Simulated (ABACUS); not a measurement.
Geometry relaxation, with input and output: PtSe$_{2}$ (part 1 of 3)

The run: geometry relaxation of PtSe$_{2}$ (P-3m1, 3 atoms in the cell). Method and program: Kohn-Sham DFT of a periodic cell, PBE, PseudoDojo NC SR 0.4.1 PBE standard, no spin polarisation (ABACUS 3.10.1).

The structure derives from an entry of the Crystallography Open Database.

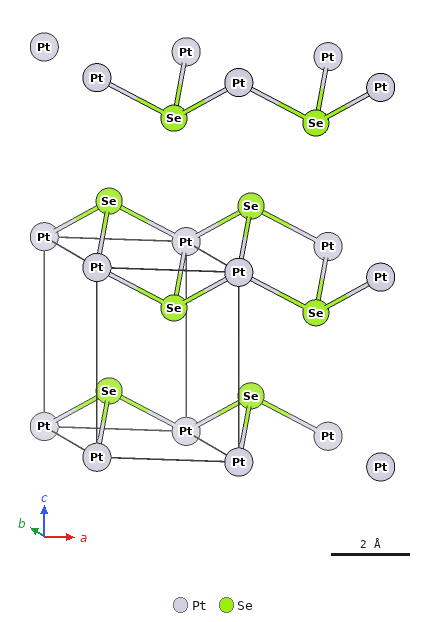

The structure as given in the input (ball-and-stick view of the cell of the calculation, repeated 2 × 1 × 2, seen slightly off an axis).

Input file:
```python
"""Relaxation by an ASE optimiser with ABACUS as a small file-based calculator."""
import re
import subprocess
import numpy as np
from ase.calculators.calculator import Calculator, all_changes
from ase.filters import FrechetCellFilter
from ase.io import read
from ase.optimize import BFGS
from ase.stress import full_3x3_to_voigt_6_stress
from ase.units import Bohr, GPa

atoms = read("PtSe2.xyz")
atoms = atoms[(-atoms.numbers).argsort(kind="stable")]  # ABACUS lists atoms element by element
pseudo = {'Pt': 'Pt.upf', 'Se': 'Se.upf'}
orbital = {'Pt': 'Pt_confined-atom_7au_2s1p1d.orb', 'Se': 'Se_confined-atom_7au_1s1p1d.orb'}
magmoms = None
kmesh = [7, 7, 5]
params = {
    'suffix': 'PtSe2',
    'calculation': 'scf',
    'basis_type': 'lcao',
    'pseudo_dir': './',
    'orbital_dir': './',
    'symmetry': 1,
    'dft_functional': 'pbe',
    'ecutwfc': 100,
    'pseudo_rcut': 10,
    'nspin': 1,
    'nbands': 28,
    'ks_solver': 'genelpa',
    'smearing_method': 'fd',
    'smearing_sigma': 0.00367493,
    'scf_thr': 1e-07,
    'scf_nmax': 100,
    'mixing_type': 'broyden',
    'mixing_beta': 0.7,
    'cal_force': 1,
    'cal_stress': 1,
    'out_mul': 1,
}


def write_input(atoms):
    symbols = atoms.get_chemical_symbols()
    elements = list(dict.fromkeys(symbols))
    lines = ["ATOMIC_SPECIES"] + [f"{e} {atoms.get_masses()[symbols.index(e)]:.4f} {pseudo[e]}" for e in elements]
    if orbital:
        lines += ["", "NUMERICAL_ORBITAL"] + [orbital[e] for e in elements]
    lines += ["", "LATTICE_CONSTANT", f"{1 / Bohr:.10f}", "", "LATTICE_VECTORS"]
    lines += [" ".join(f"{x:.10f}" for x in v) for v in atoms.cell]
    lines += ["", "ATOMIC_POSITIONS", "Direct"]
    for e in elements:
        lines += ["", e, "0.0", str(symbols.count(e))]
        for i, p in enumerate(atoms.get_scaled_positions(wrap=False)):
            if symbols[i] == e:
                mag = "" if magmoms is None else " mag " + " ".join(str(x) for x in (magmoms[i] if isinstance(magmoms[i], list) else [magmoms[i]]))
                lines.append(" ".join(f"{x:.10f}" for x in p) + " 1 1 1" + mag)
    open("STRU", "w").write("\n".join(lines) + "\n")
    open("KPT", "w").write("K_POINTS\n0\nGamma\n%d %d %d 0 0 0\n" % tuple(kmesh))
    open("INPUT", "w").write("INPUT_PARAMETERS\n" + "".join(f"{k:<20s}{v}\n" for k, v in params.items()))


class Abacus(Calculator):
    implemented_properties = ["energy", "free_energy", "forces", "stress"]

    def calculate(self, atoms=None, properties=("energy",), system_changes=all_changes):
        super().calculate(atoms, properties, system_changes)
        write_input(self.atoms)
        subprocess.run(['mpirun', '-np', '4', 'abacus'], check=True)
        log = open("OUT.PtSe2/running_scf.log").read()
        if "charge density convergence is achieved" not in log:
            raise RuntimeError("SCF not converged")
        rows = lambda title, n: np.array([l.split()[-3:] for l in log.split(title)[-1].split("\n")[2:2 + n]], float)
        energy = float(re.findall(r"FINAL_ETOT_IS (\S+)", log)[-1])
        stress = -rows("TOTAL-STRESS", 3) / 10 * GPa  # ABACUS prints kbar, compression positive
        self.results = dict(energy=energy, free_energy=energy, forces=rows("TOTAL-FORCE", len(self.atoms)), stress=full_3x3_to_voigt_6_stress(stress))


atoms.calc = Abacus()
opt = BFGS(FrechetCellFilter(atoms), logfile="opt.log", trajectory="relax.traj")
print("optimiser converged:", opt.run(fmax=0.03, steps=60))
```

File PtSe2.xyz:
```
3
Lattice="3.7240000000 0.0000000000 0.0000000000 -1.8620000000 3.2250786037 0.0000000000 0.0000000000 0.0000000000 5.0620000000" Properties=species:S:1:pos:R:3 pbc="T T T"
Pt     0.0000000000      0.0000000000      0.0000000000
Se     1.8620000002      1.0750262011      3.7965000000
Se    -0.0000000002      2.1500524026      1.2655000000
```

File INPUT:
```
INPUT_PARAMETERS
suffix              PtSe2
calculation         scf
basis_type          lcao
pseudo_dir          ./
orbital_dir         ./
symmetry            1
dft_functional      pbe
ecutwfc             100
pseudo_rcut         10
nspin               1
nbands              28
ks_solver           genelpa
smearing_method     fd
smearing_sigma      0.00367493
scf_thr             1e-07
scf_nmax            100
mixing_type         broyden
mixing_beta         0.7
cal_force           1
cal_stress          1
out_mul             1
```

File STRU:
```
ATOMIC_SPECIES
Pt 195.0840 Pt.upf
Se 78.9710 Se.upf

NUMERICAL_ORBITAL
Pt_confined-atom_7au_2s1p1d.orb
Se_confined-atom_7au_1s1p1d.orb

LATTICE_CONSTANT
1.8897261258

LATTICE_VECTORS
3.9003124893 -0.0000000000 0.0000000000
-1.9501562446 3.3777696984 -0.0000000000
-0.0000000000 -0.0000000000 5.2478631671

ATOMIC_POSITIONS
Direct

Pt
0.0
1
0.0000000000 0.0000000000 0.0000000000 1 1 1

Se
0.0
2
0.6666666667 0.3333333333 0.7329437451 1 1 1
0.3333333333 0.6666666667 0.2670562549 1 1 1
```

File KPT:
```
K_POINTS
0
Gamma
7 7 5 0 0 0
```

Hardware: 4 threads of Intel Xeon @ 2.50GHz (Skylake/Cascade Lake), 16 GiB of memory available, shared host.

Run as:
```bash
OMP_NUM_THREADS=1 python run_abacus.py > log
```

Log:
```
ABACUS v3.10.1

               Atomic-orbital Based Ab-initio Computation at UStc

 ------------------------------------------------------------------------------------

 READING GENERAL INFORMATION
                           global_out_dir = OUT.PtSe2/
                           global_in_card = INPUT
                               pseudo_dir = ./
                              orbital_dir = ./
                                    DSIZE = 4
                                    GSIZE = 1

 READING UNITCELL INFORMATION
                                    ntype = 2
                  lattice constant (Bohr) = 1.88973
              lattice constant (Angstrom) = 1

 READING ATOM TYPE 1
                               atom label = Pt
                      L=0, number of zeta = 2
                      L=1, number of zeta = 1
                      L=2, number of zeta = 1
             number of atom for this type = 1

 READING ATOM TYPE 2
                               atom label = Se
                      L=0, number of zeta = 1
                      L=1, number of zeta = 1
                      L=2, number of zeta = 1
             number of atom for this type = 2

                        TOTAL ATOM NUMBER = 3
DIRECT COORDINATES
    atom                   x                   y                   z     mag                  vx                  vy                  vz
taud_Pt1            0.0000000000        0.0000000000        0.0000000000  0.0000        0.0000000000        0.0000000000        0.0000000000
taud_Se1            0.6666666667        0.3333333333        0.7329437451  0.0000        0.0000000000        0.0000000000        0.0000000000
taud_Se2            0.3333333333        0.6666666667        0.2670562549  0.0000        0.0000000000        0.0000000000        0.0000000000

                          Volume (Bohr^3) = 466.561
                             Volume (A^3) = 69.1371

 Lattice vectors: (Cartesian coordinate: in unit of a_0)
             +3.90031                  -0                  +0
             -1.95016            +3.37777                  -0
                   -0                  -0            +5.24786
 Reciprocal vectors: (Cartesian coordinate: in unit of 2 pi/a_0)
             +0.25639           +0.148027                  +0
                   -0           +0.296053                  +0
                   +0                  -0           +0.190554
 The esolver type has been set to : ksdft_lcao

                PAO radial cut off (Bohr) = 10

 Read in pseudopotential file is Pt.upf
                     pseudopotential type = NC
          exchange-correlation functional = PBE
                 nonlocal core correction = 1
                        valence electrons = 18
                                     lmax = 3
                           number of zeta = 4
                     number of projectors = 8
                           L of projector = 0
                           L of projector = 0
                           L of projector = 1
                           L of projector = 1
                           L of projector = 2
                           L of projector = 2
                           L of projector = 3
                           L of projector = 3
                PAO radial cut off (Bohr) = 10

 Read in pseudopotential file is Se.upf
                     pseudopotential type = NC
          exchange-correlation functional = PBE
                 nonlocal core correction = 1
                        valence electrons = 16
                                     lmax = 2
                           number of zeta = 3
                     number of projectors = 6
                           L of projector = 0
                           L of projector = 0
                           L of projector = 1
                           L of projector = 1
                           L of projector = 2
                           L of projector = 2
     initial pseudo atomic orbital number = 28

 SETUP THE ELECTRONS NUMBER
            electron number of element Pt = 18
      total electron number of element Pt = 18
            electron number of element Se = 16
      total electron number of element Se = 32
            AUTOSET number of electrons:  = 50
                           occupied bands = 25
                                   NLOCAL = 28
                                   NBANDS = 28
                                   NBANDS = 28
                                   NLOCAL = 28

%%%%%%%%%%%%%%%%%%%%%%%%%%%%%%%%%%%%%%%%%%%%%%%%%%%%%%%%%%%%%%%%%%%%%%%%%%%%%%%%%%%%%%%%%%%%%%%%%%%%%%%%%%
 Warning: the number of valence electrons in pseudopotential > 10 for Pt: [Xe] 4f14 5d9 6s1
 Warning: the number of valence electrons in pseudopotential > 6 for Se: [Ar] 3d10 4s2 4p4
 Pseudopotentials with additional electrons can yield (more) accurate outcomes, but may be less efficient.
 If you're confident that your chosen pseudopotential is appropriate, you can safely ignore this warning.
%%%%%%%%%%%%%%%%%%%%%%%%%%%%%%%%%%%%%%%%%%%%%%%%%%%%%%%%%%%%%%%%%%%%%%%%%%%%%%%%%%%%%%%%%%%%%%%%%%%%%%%%%%

 SETUP THE PLANE WAVE BASIS
 energy cutoff for charge/potential (unit:Ry) = 400
            fft grid for charge/potential = [ 48, 48, 64 ]
                        fft grid division = [ 4, 4, 4 ]
        big fft grid for charge/potential = [ 12, 12, 16 ]
                                     nbxx = 576
                                     nrxx = 36864

 SETUP PLANE WAVES FOR CHARGE/POTENTIAL
                    number of plane waves = 63105
                         number of sticks = 1507

 PARALLEL PW FOR CHARGE/POTENTIAL
     PROC   COLUMNS(POT)             PW
        1            376          15776
        2            377          15775
        3            377          15777
        4            377          15777
 --------------- sum -------------------
        4           1507          63105
                            number of |g| = 2579
                                  max |g| = 36.1747
                                  min |g| = 0.262943

----------- Double Check Mixing Parameters Begin ------------
mixing_type: broyden
mixing_beta: 0.7
mixing_gg0: 1
mixing_gg0_min: 0.1
mixing_ndim: 8
----------- Double Check Mixing Parameters End ------------

 LATTICE VECTORS: (CARTESIAN COORDINATE: IN UNIT OF A0)
             +3.90031                  -0                  +0
             -1.95016            +3.37777                  -0
                   -0                  -0            +5.24786
                       right hand lattice = 1
                                   NORM_A = 3.90031
                                   NORM_B = 3.90031
                                   NORM_C = 5.24786
                           ALPHA (DEGREE) = 90
                           BETA  (DEGREE) = 90
                           GAMMA (DEGREE) = 120

 The lattice vectors have been changed (STRU_SIMPLE.cif)

(for optimal symmetric configuration:)
                             BRAVAIS TYPE = 4
                     BRAVAIS LATTICE NAME = 04. Hexagonal cell
                                    ibrav = 4
                                    IBRAV = 4
                                  BRAVAIS = HEXAGONAL CELL
                       LATTICE CONSTANT A = 3.90031
                                C/A RATIO = 1.3455
Original cell was already a primitive cell.
                        ROTATION MATRICES = 24
              PURE POINT GROUP OPERATIONS = 12
                   SPACE GROUP OPERATIONS = 12
                                       C2 = 3
                                       C3 = 2
                                       C4 = 0
                                       C6 = 0
                                       S1 = 3
                                       S3 = 0
                                       S4 = 0
                                       S6 = 2
                              POINT GROUP = D_3d
                                       C2 = 3
                                       C3 = 2
                                       C4 = 0
                                       C6 = 0
                                       S1 = 3
                                       S3 = 0
                                       S4 = 0
                                       S6 = 2
               POINT GROUP IN SPACE GROUP = D_3d

 SETUP K-POINTS
                                    nspin = 1
                   Input type of k points = Monkhorst-Pack(Gamma)
                                   nkstot = 245
                       right hand lattice = 1
(for reciprocal lattice: )
                             BRAVAIS TYPE = 4
                     BRAVAIS LATTICE NAME = 04. Hexagonal cell
                                    ibrav = 4
                       right hand lattice = 1
(for k-lattice: )
                             BRAVAIS TYPE = 4
                     BRAVAIS LATTICE NAME = 04. Hexagonal cell
                                    ibrav = 4
                       right hand lattice = 1
                        ROTATION MATRICES = 24
                               nkstot_ibz = 32
K-POINTS REDUCTION ACCORDING TO SYMMETRY
     IBZ    DIRECT_X    DIRECT_Y    DIRECT_Z  WEIGHT  ibz2bz
       1  0.00000000  0.00000000  0.00000000  0.0041       0
       2 -0.14285714  0.14285714  0.00000000  0.0245       1
       3 -0.28571429  0.28571429  0.00000000  0.0245       2
       4 -0.42857143  0.42857143  0.00000000  0.0245       3
       5 -0.14285714  0.28571429  0.00000000  0.0245       8
       6 -0.28571429  0.42857143  0.00000000  0.0490       9
       7  0.42857143  0.42857143  0.00000000  0.0245      10
       8  0.42857143  0.28571429  0.00000000  0.0245      16
       9  0.00000000  0.00000000  0.20000000  0.0082      49
      10 -0.14285714  0.14285714  0.20000000  0.0245      50
      11 -0.28571429  0.28571429  0.20000000  0.0245      51
      12 -0.42857143  0.42857143  0.20000000  0.0245      52
      13  0.42857143 -0.42857143  0.20000000  0.0245      53
      14  0.28571429 -0.28571429  0.20000000  0.0245      54
      15  0.14285714 -0.14285714  0.20000000  0.0245      55
      16 -0.14285714  0.28571429  0.20000000  0.0490      57
      17 -0.28571429  0.42857143  0.20000000  0.0490      58
      18  0.42857143  0.42857143  0.20000000  0.0490      59
      19  0.42857143 -0.28571429  0.20000000  0.0490      60
      20  0.42857143  0.28571429  0.20000000  0.0490      65
      21  0.00000000  0.00000000  0.40000000  0.0082      98
      22 -0.14285714  0.14285714  0.40000000  0.0245      99
      23 -0.28571429  0.28571429  0.40000000  0.0245     100
      24 -0.42857143  0.42857143  0.40000000  0.0245     101
      25  0.42857143 -0.42857143  0.40000000  0.0245     102
      26  0.28571429 -0.28571429  0.40000000  0.0245     103
      27  0.14285714 -0.14285714  0.40000000  0.0245     104
```

Hardware: 4 MPI ranks of Intel Xeon Platinum 8259CL (Skylake/Cascade Lake).
